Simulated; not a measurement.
# LaAuSb₂: crystal structure

LaAuSb₂ in the tetragonal space group P4/nmm; a = 4.364 Å and c = 10.133 Å. This is the relaxed structure, by PBEsol with D3(BJ) dispersion.

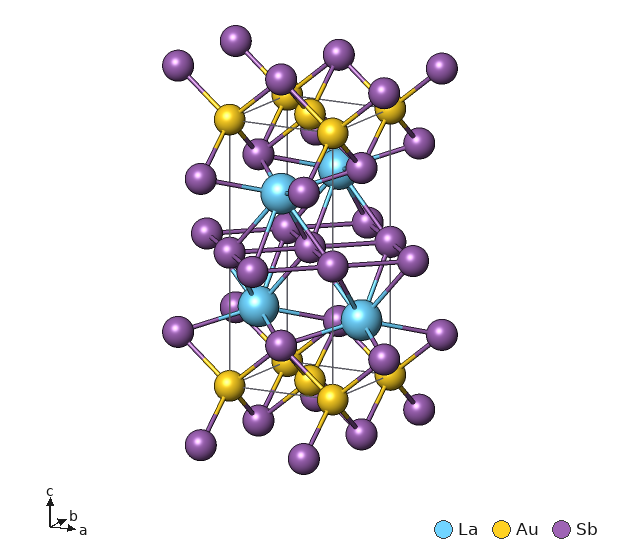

The frame is the conventional cell. Atoms beyond the cell are drawn where they complete the neighbours of those inside.

## Questions

1. How many Sb atoms surround each La, and how far away?
2. How many Sb atoms surround each Au, and how are they arranged?

## Answers

1. Eight Sb, four at 3.18 Å and four at 3.32 Å.
2. Four Sb, at the corners of a distorted tetrahedron, 2.82 Å away.

Measured cost: 49 s on 8 threads of Arm Neoverse V1, shared host (cell relaxation, PBEsol+D3(BJ), LaSb2Au, 8 atoms, k-mesh 8×8×4, cutoff 420 eV).
